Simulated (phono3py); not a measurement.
# GaP: how well the lattice conducts heat

GaP (space group F4̄3m, No. 216); a = 5.452 Å. r²SCAN force constants from the unnamed code, conductivity by phono3py; third-order terms from a 3 × 3 × 3 supercell, between atoms up to 4.7 Å apart, 19 × 19 × 19 phonon wavevectors.

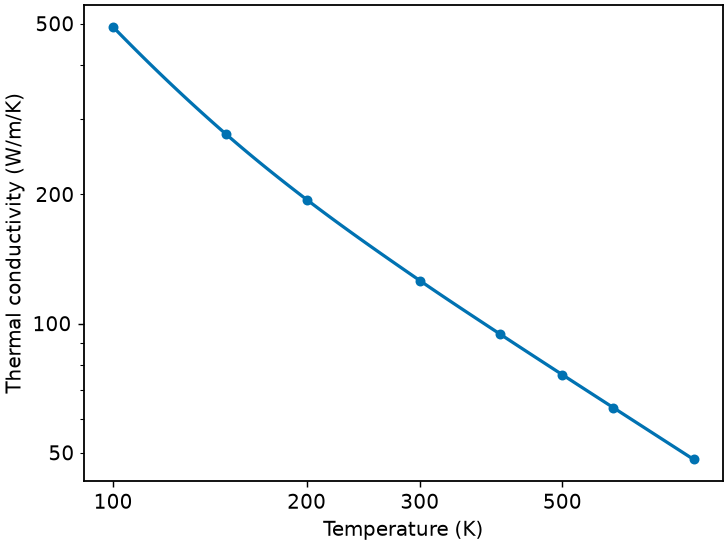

At 300 K the lattice conducts 130 W/m/K. From 300 K up the conductivity falls as T to the power −0.98, close to the 1/T that scattering between three phonons gives. Three-phonon scattering and scattering by natural isotopes are included in the relaxation-time approximation, which counts normal processes as resistive and so tends to lie low. Four-phonon processes, which would lower the values, aren't included, nor are surfaces and defects, which limit real samples at low temperature.

Values given without a source come from calculations.

Cost of the run (phono3py, three-phonon scattering from given force constants, r2SCAN, GaP, 2 atoms in the unit cell, supercell 6×6×6, third-order supercell 3×3×3, dense mesh 19×19×19): 30 s of wall time on 8 threads of Arm Neoverse V2, shared host. The earlier runs whose files it reads are not counted.
